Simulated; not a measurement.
## Single-point calculation, with input and output: TaN3H6O

- system: TaN3H6O
- method: RKS r2SCAN/def2-TZVPD

Some settings of this run were made unusual or wrong on purpose. The geometry was changed on purpose from one at this level: PBE0-D4/def2-TZVP.

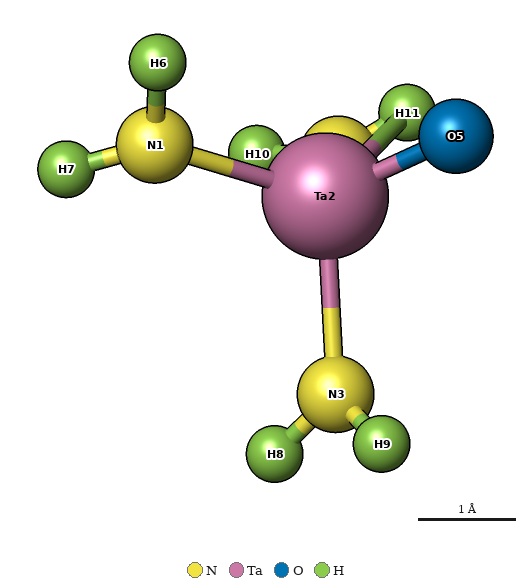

Fig. 1: The structure as given in the input (ball-and-stick view, seen at a tilt; atoms are numbered from 1 in the order of the input). Sticks mark near contacts.

Input file:
```yaml
crystal:
  periodic: [false, false, false]
  atoms:
    - {symbol: N, position_ang: [-1.125072, 1.515170, 0.336574]}
    - {symbol: Ta, position_ang: [0.457020, 0.271791, 0.212837]}
    - {symbol: N, position_ang: [0.018543, -1.476238, 1.203494]}
    - {symbol: N, position_ang: [0.751678, -0.486422, -1.686138]}
    - {symbol: O, position_ang: [1.911412, 0.844892, 0.667504]}
    - {symbol: H, position_ang: [-0.888229, 2.619673, 0.557944]}
    - {symbol: H, position_ang: [-2.068754, 1.345343, 0.073149]}
    - {symbol: H, position_ang: [-0.745024, -2.052158, 1.099251]}
    - {symbol: H, position_ang: [0.324614, -1.627235, 2.125403]}
    - {symbol: H, position_ang: [-0.044009, -0.660720, -2.391112]}
    - {symbol: H, position_ang: [1.560015, -0.402106, -1.978721]}
basis:
  gaussian: {orbitals: def2-TZVPD, final_grid: {core_spheres: 1, valence_spheres: 1, degree: 1}}
hamiltonian: {xc: {name: r2SCAN}}
```

Run as:
```bash
dft run in.yaml --threads 4 --pin off --events-out ev --progress --plain --max-ram 10444MiB
```

The program's output:
```
Functional definition: r2SCAN
  name "r2SCAN"
  cite "Furness, Kaplan, Ning, Perdew & Sun, J. Phys. Chem. Lett. 11, 8208 (2020) doi:10.1021/acs.jpclett.0c02405"
  cite "Furness, Kaplan, Ning, Perdew & Sun, J. Phys. Chem. Lett. 11, 9248 (2020) doi:10.1021/acs.jpclett.0c03077"
  parent r2scan
  parameter k0 = 0.174
  parameter k1 = 0.065
  parameter a1 = 4.9479
  exchange = r2scan_x(k0 = k0, k1 = k1, a1 = a1)
  correlation = r2scan_c
1393 factors; their error is unknown
mean field evaluation 1: about -8138.4661 eV, gradient 1.3e2 eV
mean field evaluation 2: about -7942.6494 eV, gradient 3.1e2 eV
mean field evaluation 4: about -8165.2872 eV, gradient 5.3e1 eV
mean field evaluation 8: about -8170.2329 eV, gradient 1.0e0 eV
mean field evaluation 16: about -8584.0385 eV, gradient 6.6e1 eV
mean field evaluation 32: about -8644.7985 eV, gradient 5.3e1 eV
a density is far from that of the atoms, so the factors are made again for it
2683 factors; integrals over basis functions are off by at most 9.8e-5 eV
mean field evaluation 64: about -8651.3452 eV, gradient 4.9e-1 eV
mean field -8651.34789697 eV, -317.9311711195 hartree, gradient 2.6e-5 eV, S^2 0.000000; 0 other end points of the search recorded, 0 dependent functions left out
reference -8651.34789704 eV, -317.9311711219 hartree; 24, 24 occupied and 224, 224 virtual orbitals, 2683 factors
Total energy: -8651.34789704 eV, -317.9311711219 hartree
```

Outcome:

| quantity | value |
| --- | --- |
| outcome | converged |
| total energy | −8651.3479 eV |
| SCF solution under orbital rotations | stable |
| hardware | 4 threads of Arm Neoverse V1, 23 GiB of memory available, shared host |
| wall time | 20 s (CPU time 75 s) |
| peak memory | 0.98 GiB |

A setting was made wrong on purpose: grid. The run converged all the same; its numbers are those of the faulty input and shouldn't be used.
